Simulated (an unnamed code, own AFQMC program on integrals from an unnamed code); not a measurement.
# NHO (triplet): quantum Monte Carlo beside coupled cluster at angle O2–N1–H3 = 180.0°, cc-pVDZ

How near does AFQMC come to the top of the ladder for NHO (triplet)?

The runs use the unnamed code, Gaussian basis, and an in-house AFQMC program on its integrals; all values are calculated; cc-pVDZ, frozen cores.

The runs, in order: PBE (unrestricted); r2SCAN (unrestricted); PBE0 (unrestricted); B3LYP (unrestricted); wB97M-V (unrestricted); B2PLYP (unrestricted); CCSD(T) on UHF; CCSDT(Q) on UHF; Phaseless AFQMC, CISD trial on UHF; Phaseless AFQMC, single-determinant trial on UHF; Free-projection AFQMC, CISD trial on UHF.

### 1 The geometry

The geometry derives from a PBE0/def2-TZVP stationary point (not a proven minimum). One angle is set to the value named; bond lengths are kept.

3 atoms, charge 0, spin multiplicity 3.

Atoms are counted from 1 here; the program's logs count them from 0.

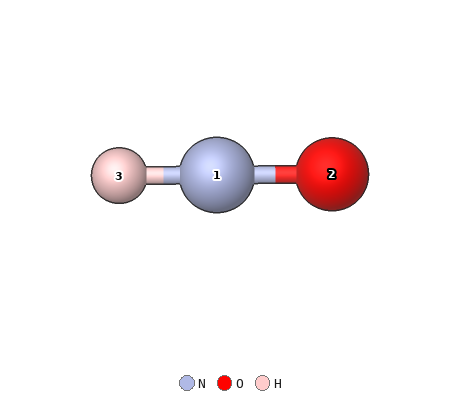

The geometry (nitrogen light blue, oxygen red, hydrogen pink); atoms are numbered from 1 in the order of the file.

Geometry (Å):

```csv
atom,x (Å),y (Å),z (Å)
N1,0.0000,0.0000,0.0616
O2,0.0000,0.0000,-1.1514
H3,0.0000,0.0000,1.0898
```

### 2 PBE (unrestricted)

The input, in.yaml:

```yaml
crystal:
  periodic: [false, false, false]
  atoms:
    - {symbol: N, position_ang: [0.000000, 0.000000, 0.061647]}
    - {symbol: O, position_ang: [0.000000, 0.000000, -1.151416]}
    - {symbol: H, position_ang: [0.000000, 0.000000, 1.089769]}
basis:
  gaussian: {orbitals: cc-pVDZ}
magnetization: {spin_polarized: true, initial_magnetization: 2}
hamiltonian: {xc: {name: PBE}}
output: {orbitals: {seedname: orbitals}}
```

On the command line:

```console
$ dft run in.yaml --threads 1 --pin off --events-out ev --progress --plain --max-ram 1382MiB
```

Output:

```text
Functional definition: PBE
  name "PBE"
  cite "Perdew, Burke & Ernzerhof, Phys. Rev. Lett. 77, 3865 (1996) doi:10.1103/PhysRevLett.77.3865"
  parent pbe
  parameter kappa = 0.804
  parameter beta = 0.06672455060314922
  exchange = pbe_x(kappa = kappa, mu = beta*pi^2/3)
  correlation = pbe_c(beta = beta)
391 factors; their error is unknown
mean field evaluation 1: about -3543.7985 eV, gradient 2.0e1 eV
mean field evaluation 2: about -3543.4210 eV, gradient 2.3e1 eV
mean field evaluation 4: about -3545.4746 eV, gradient 3.1e0 eV
mean field evaluation 8: about -3545.5122 eV, gradient 4.7e-2 eV
mean field evaluation 16: about -3545.4942 eV, gradient 5.8e-5 eV
mean field -3545.49417408 eV, -130.2945076751 hartree, gradient 5.8e-5 eV, S^2 2.004887; 0 other end points of the search recorded, 0 dependent functions left out
reference -3545.49418759 eV, -130.2945081718 hartree; 9, 7 occupied and 24, 26 virtual orbitals, 391 factors
Total energy: -3545.49418759 eV, -130.2945081718 hartree
```

Wall time 0.27 s (1 thread of Intel Xeon 6975P-C (Granite Rapids), shared host).

From the report: ⟨S²⟩ of the determinant 2.005 (pure triplet: 2.00).

### 3 r2SCAN (unrestricted)

Changes to in.yaml since step 2:

```diff
@@ -9,3 +9,2 @@
 magnetization: {spin_polarized: true, initial_magnetization: 2}
-hamiltonian: {xc: {name: PBE}}
-output: {orbitals: {seedname: orbitals}}
+hamiltonian: {xc: {name: r2SCAN}}
```

Launched as before.

Output:

```text
Functional definition: r2SCAN
  name "r2SCAN"
  cite "Furness, Kaplan, Ning, Perdew & Sun, J. Phys. Chem. Lett. 11, 8208 (2020) doi:10.1021/acs.jpclett.0c02405"
  cite "Furness, Kaplan, Ning, Perdew & Sun, J. Phys. Chem. Lett. 11, 9248 (2020) doi:10.1021/acs.jpclett.0c03077"
  parent r2scan
  parameter k0 = 0.174
  parameter k1 = 0.065
  parameter a1 = 4.9479
  exchange = r2scan_x(k0 = k0, k1 = k1, a1 = a1)
  correlation = r2scan_c
391 factors; their error is unknown
mean field evaluation 1: about -3546.1172 eV, gradient 1.8e1 eV
mean field evaluation 2: about -3546.3396 eV, gradient 1.7e1 eV
mean field evaluation 4: about -3547.4515 eV, gradient 1.3e0 eV
mean field evaluation 8: about -3547.4452 eV, gradient 1.6e-2 eV
mean field -3547.44515768 eV, -130.3662049999 hartree, gradient 8.3e-5 eV, S^2 2.010765; 0 other end points of the search recorded, 0 dependent functions left out
reference -3547.44516159 eV, -130.3662051436 hartree; 9, 7 occupied and 24, 26 virtual orbitals, 391 factors
Total energy: -3547.44516159 eV, -130.3662051436 hartree
```

Wall time 0.54 s (1 thread of Intel Xeon 6975P-C (Granite Rapids), shared host).

From the report: ⟨S²⟩ of the determinant 2.011 (pure triplet: 2.00).

### 4 PBE0 (unrestricted)

Changes to in.yaml since step 3:

```diff
@@ -9,2 +9,3 @@
 magnetization: {spin_polarized: true, initial_magnetization: 2}
-hamiltonian: {xc: {name: r2SCAN}}
+hamiltonian: {xc: {name: PBE0}}
+output: {orbitals: {seedname: orbitals}}
```

Same command.

Output:

```text
Functional definition: PBE0
  name "PBE0"
  cite "Adamo & Barone, J. Chem. Phys. 110, 6158 (1999) doi:10.1063/1.478522"
  cite "Perdew, Burke & Ernzerhof, Phys. Rev. Lett. 77, 3865 (1996) doi:10.1103/PhysRevLett.77.3865"
  parent pbe
  parameter a = 0.25
  parameter kappa = 0.804
  parameter beta = 0.06672455060314922
  exchange = (1 - a)*pbe_x(kappa = kappa, mu = beta*pi^2/3) + a*exact_x
  correlation = pbe_c(beta = beta)
307 factors; integrals over basis functions are off by at most 1.4e-3 eV
mean field evaluation 1: about -3544.3830 eV, gradient 1.5e1 eV
mean field evaluation 2: about -3544.7543 eV, gradient 1.2e1 eV
mean field evaluation 4: about -3545.3333 eV, gradient 1.8e0 eV
mean field evaluation 8: about -3545.3463 eV, gradient 4.1e-2 eV
mean field -3545.34626405 eV, -130.2890720819 hartree, gradient 5.4e-5 eV, S^2 2.009810; 0 other end points of the search recorded, 0 dependent functions left out
reference -3545.34627384 eV, -130.2890724418 hartree; 9, 7 occupied and 24, 26 virtual orbitals, 307 factors
Total energy: -3545.34627384 eV, -130.2890724418 hartree
```

It took 0.27 s on 1 thread of Intel Xeon 6975P-C (Granite Rapids), shared host.

From the report: ⟨S²⟩ of the determinant 2.010 (pure triplet: 2.00).

### 5 B3LYP (unrestricted)

Changes to in.yaml since step 4:

```diff
@@ -9,3 +9,2 @@
 magnetization: {spin_polarized: true, initial_magnetization: 2}
-hamiltonian: {xc: {name: PBE0}}
-output: {orbitals: {seedname: orbitals}}
+hamiltonian: {xc: {name: B3LYP}}
```

The command is unchanged.

Output:

```text
Functional definition: B3LYP
  name "B3LYP"
  cite "Stephens, Devlin, Chabalowski & Frisch, J. Phys. Chem. 98, 11623 (1994) doi:10.1021/j100096a001"
  cite "Becke, Phys. Rev. A 38, 3098 (1988) doi:10.1103/PhysRevA.38.3098"
  cite "Lee, Yang & Parr, Phys. Rev. B 37, 785 (1988) doi:10.1103/PhysRevB.37.785"
  cite "Vosko, Wilk & Nusair, Can. J. Phys. 58, 1200 (1980) doi:10.1139/p80-159"
  parameter a0 = 0.2
  parameter ax = 0.72
  parameter ac = 0.81
  exchange = (1 - a0 - ax)*slater_x + ax*b88_x + a0*exact_x
  correlation = (1 - ac)*vwn_rpa_c + ac*lyp_c
307 factors; integrals over basis functions are off by at most 1.4e-3 eV
mean field evaluation 1: about -3547.8856 eV, gradient 1.7e1 eV
mean field evaluation 2: about -3548.1573 eV, gradient 1.5e1 eV
mean field evaluation 4: about -3549.0862 eV, gradient 2.1e0 eV
mean field evaluation 8: about -3549.1035 eV, gradient 3.5e-2 eV
mean field -3549.10352312 eV, -130.4271488060 hartree, gradient 2.8e-5 eV, S^2 2.008787; 0 other end points of the search recorded, 0 dependent functions left out
reference -3549.10363581 eV, -130.4271529470 hartree; 9, 7 occupied and 24, 26 virtual orbitals, 307 factors
Total energy: -3549.10363581 eV, -130.4271529470 hartree
```

Run time: 0.3 s. Hardware: 1 thread of Intel Xeon 6975P-C (Granite Rapids), shared host.

From the report: ⟨S²⟩ of the determinant 2.009 (pure triplet: 2.00).

### 6 wB97M-V (unrestricted)

Changes to in.yaml since step 5:

```diff
@@ -9,2 +9,3 @@
 magnetization: {spin_polarized: true, initial_magnetization: 2}
-hamiltonian: {xc: {name: B3LYP}}
+hamiltonian: {xc: {name: wB97M-V}}
+output: {orbitals: {seedname: orbitals}}
```

Launched as before.

Output:

```text
Functional definition: wB97M-V
  name "wB97M-V"
  cite "Mardirossian & Head-Gordon, J. Chem. Phys. 144, 214110 (2016) doi:10.1063/1.4952647"
  cite "Becke, J. Chem. Phys. 107, 8554 (1997) doi:10.1063/1.475007"
  cite "Vydrov & Van Voorhis, J. Chem. Phys. 133, 244103 (2010) doi:10.1063/1.3521275"
  # Of w^i u^j: cxij and so on, Table III.
  parameter omega = 0.3/bohr
  parameter cx = 0.15
  parameter cx01 = 1.007
  parameter cx10 = 0.259
  parameter css00 = 0.443
  parameter css04 = -1.437
  parameter css10 = -4.535
  parameter css20 = -3.390
  parameter css43 = 4.278
  parameter cos00 = 1.000
  parameter cos10 = 1.358
  parameter cos20 = 2.924
  parameter cos21 = -8.812
  parameter cos60 = -1.390
  parameter cos61 = 9.142
  parameter b = 6.0
  parameter c = 0.01
  gx(w, u) = 1 - cx + cx01*u + cx10*w
  gss(w, u) = css00 + css04*u^4 + css10*w + css20*w^2 + css43*w^4*u^3
  gos(w, u) = cos00 + cos10*w + (cos20 + cos21*u)*w^2 + (cos60 + cos61*u)*w^6
  exchange = spin_sum(e_x_unif_sr(omega)*gx(b97_w, b97_u_x)) + cx*exact_x_sr(omega) + exact_x_lr(omega)
  correlation = spin_sum(e_c_pw_mod_same_spin*gss(b97_w, b97_u_same))
      + integral(e_c_pw_mod_opposite_spin*gos(b97_w_opposite, b97_u_opposite)) + vv10(b, c)
307 factors; integrals over basis functions are off by at most 1.4e-3 eV
75 factors; integrals over basis functions are off by at most 1.8e-5 eV
mean field evaluation 1: about -3547.2490 eV, gradient 1.3e1 eV
mean field evaluation 2: about -3547.6375 eV, gradient 9.5e0 eV
mean field evaluation 4: about -3547.9428 eV, gradient 7.7e-1 eV
mean field evaluation 8: about -3547.9458 eV, gradient 4.9e-3 eV
mean field evaluation 16: about -3547.9458 eV, gradient 2.2e-5 eV
mean field -3547.94584239 eV, -130.3846048238 hartree, gradient 2.2e-5 eV, S^2 2.007729; 0 other end points of the search recorded, 0 dependent functions left out
reference -3547.94585814 eV, -130.3846054026 hartree; 9, 7 occupied and 24, 26 virtual orbitals, 307 factors
Total energy: -3547.94585814 eV, -130.3846054026 hartree
```

Run time: 0.87 s. Hardware: 1 thread of Intel Xeon 6975P-C (Granite Rapids), shared host.

From the report: ⟨S²⟩ of the determinant 2.008 (pure triplet: 2.00).

### 7 B2PLYP (unrestricted)

Changes to in.yaml since step 6:

```diff
@@ -9,3 +9,3 @@
 magnetization: {spin_polarized: true, initial_magnetization: 2}
-hamiltonian: {xc: {name: wB97M-V}}
-output: {orbitals: {seedname: orbitals}}
+hamiltonian: {xc: {name: B2PLYP}}
+correlation: {electrons: outside_noble_gas}
```

Launched as before.

Output:

```text
Functional definition: B2PLYP
  name "B2PLYP"
  cite "Grimme, J. Chem. Phys. 124, 034108 (2006) doi:10.1063/1.2148954"
  cite "Becke, Phys. Rev. A 38, 3098 (1988) doi:10.1103/PhysRevA.38.3098"
  cite "Lee, Yang & Parr, Phys. Rev. B 37, 785 (1988) doi:10.1103/PhysRevB.37.785"
  parameter a = 0.53
  parameter c = 0.27
  exchange = (1 - a)*b88_x + a*exact_x
  correlation = (1 - c)*lyp_c + c*(mp2_os + mp2_ss)
307 factors; integrals over basis functions are off by at most 1.4e-3 eV
mean field evaluation 1: about -3542.3211 eV, gradient 1.3e1 eV
mean field evaluation 2: about -3542.3226 eV, gradient 1.3e1 eV
mean field evaluation 4: about -3542.9888 eV, gradient 3.4e0 eV
mean field evaluation 8: about -3543.0316 eV, gradient 7.0e-2 eV
mean field evaluation 16: about -3543.0317 eV, gradient 1.5e-5 eV
mean field -3543.03168332 eV, -130.2040128091 hartree, gradient 3.6e-6 eV, S^2 2.019008; 0 other end points of the search recorded, 0 dependent functions left out
2 core orbitals not correlated: weight in the atoms' cores, before any rotation towards them, 1.000 or more for the frozen orbitals, at most 0.000 for the correlated occupied ones
reference -3543.03175327 eV, -130.2040153795 hartree; 7, 5 occupied and 24, 26 virtual orbitals, 307 factors
second order -10.77088395 eV of doubles, -0.00000000 eV of singles
Total energy: -3545.93989194 eV, -130.3108875042 hartree
```

Run time: 0.33 s. Hardware: 1 thread of Intel Xeon 6975P-C (Granite Rapids), shared host.

From the report: ⟨S²⟩ of the determinant 2.019 (pure triplet: 2.00).

### 8 CCSD(T) on UHF

Changes to in.yaml since step 7:

```diff
@@ -9,3 +9,2 @@
 magnetization: {spin_polarized: true, initial_magnetization: 2}
-hamiltonian: {xc: {name: B2PLYP}}
-correlation: {electrons: outside_noble_gas}
+correlation: {method: ccsd_t, electrons: outside_noble_gas, hamiltonian_folder: ham}
```

The command is unchanged.

Output:

```text
Functional definition: HF
  name "HF"
  cite "Fock, Z. Phys. 61, 126 (1930) doi:10.1007/BF01340294"
  parent pbe
  exchange = exact_x
  correlation = 0
307 factors; integrals over basis functions are off by at most 1.4e-3 eV
mean field evaluation 1: about -3530.1218 eV, gradient 1.3e1 eV
mean field evaluation 2: about -3530.1240 eV, gradient 1.3e1 eV
mean field evaluation 4: about -3530.9013 eV, gradient 3.1e0 eV
mean field evaluation 8: about -3530.9549 eV, gradient 1.3e-1 eV
mean field evaluation 16: about -3530.9425 eV, gradient 7.7e-1 eV
mean field -3530.95534023 eV, -129.7602153860 hartree, gradient 2.6e-6 eV, S^2 2.041909; 0 other end points of the search recorded, 0 dependent functions left out
2 core orbitals not correlated: weight in the atoms' cores, before any rotation towards them, 1.000 or more for the frozen orbitals, at most 0.000 for the correlated occupied ones
reference -3530.95534023 eV, -129.7602153860 hartree; 7, 5 occupied and 24, 26 virtual orbitals, 307 factors
second order -8.66653506 eV of doubles, -0.00000000 eV of singles
cycle   1  -8.69850042 eV  change   -3.2e-2 eV  update   7.3e-2
cycle   2  -8.97953302 eV  change   -2.8e-1 eV  update   2.4e-2
cycle   3  -9.05324341 eV  change   -7.4e-2 eV  update   1.4e-2
cycle   4  -9.04880220 eV  change    4.4e-3 eV  update   4.1e-3
cycle   5  -9.04890187 eV  change   -1.0e-4 eV  update   1.7e-3
cycle   6  -9.04915622 eV  change   -2.5e-4 eV  update   4.7e-4
cycle   7  -9.04908058 eV  change    7.6e-5 eV  update   1.3e-4
cycle   8  -9.04908100 eV  change   -4.2e-7 eV  update   5.8e-5
cycle   9  -9.04905194 eV  change    2.9e-5 eV  update   1.5e-5
cycle  10  -9.04904872 eV  change    3.2e-6 eV  update   4.2e-6
perturbative correction -0.24824236 eV, -0.0091227386 hartree
Total energy: -3540.25263132 eV, -130.1018845315 hartree
```

It took 0.48 s on 1 thread of Intel Xeon 6975P-C (Granite Rapids), shared host.

From the report: ⟨S²⟩ of the determinant 2.042 (pure triplet: 2.00); correlation -9.2973 eV; T1 0.019; largest double amplitude 0.09.

This run also writes the integrals to the folder ham.

(Part 1 of 2 ends here.)
